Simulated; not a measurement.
# How the field shapes the ⁸⁷Sr line of SrClF

SrClF in the tetragonal space group P4/nmm. The field gradients at the nuclei come from a PBEsol calculation by the program. ⁸⁷Sr has spin 9/2. Drawn is its central transition under fast spinning, to second order in the quadrupolar coupling, with 1.2 ppm of broadening; dotted lines mark the isotropic shift.

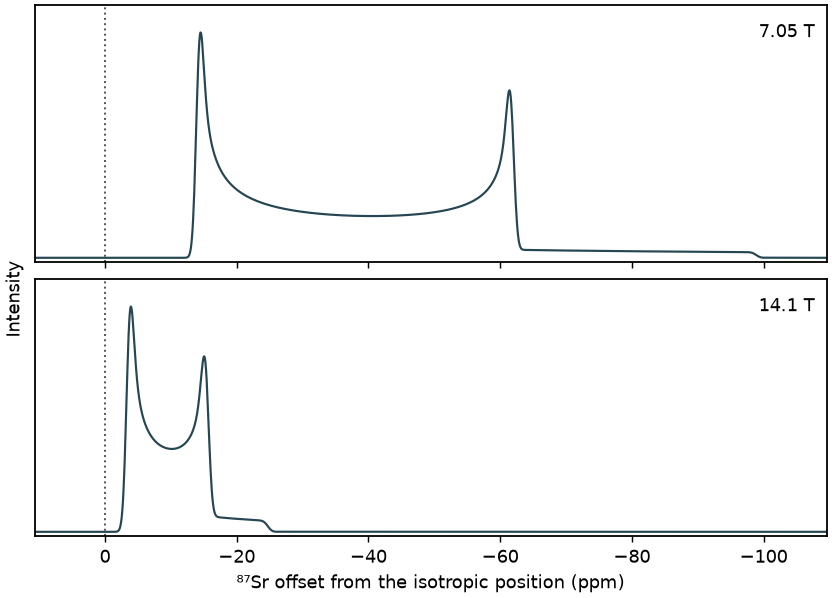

| site | neighbours | atoms in the computed cell | C_Q (MHz) | η |
| --- | --- | --- | --- | --- |
| Sr | four F and five Cl at 2.49 to 3.11 Å | 2 | 2.20 | 0.00 |

One site gives one such line: its steps and horns come from crystallites in all orientations, not from several sites. The second-order effect pulls the line to the right of its isotropic position, the centre of gravity of Sr by 39.5 ppm at 7.05 T and by 9.9 ppm at 14.1 T. In ppm it falls with the square of the field, so the width shrinks by the same factor, 4.0.

Cost of the run (SCF and fields at the nuclei, PBEsol, SrClF, 6 atoms, k-mesh 4×4×3, cutoff 420 eV): 2.9 s of wall time on 2 threads of Arm Neoverse V2, shared host.
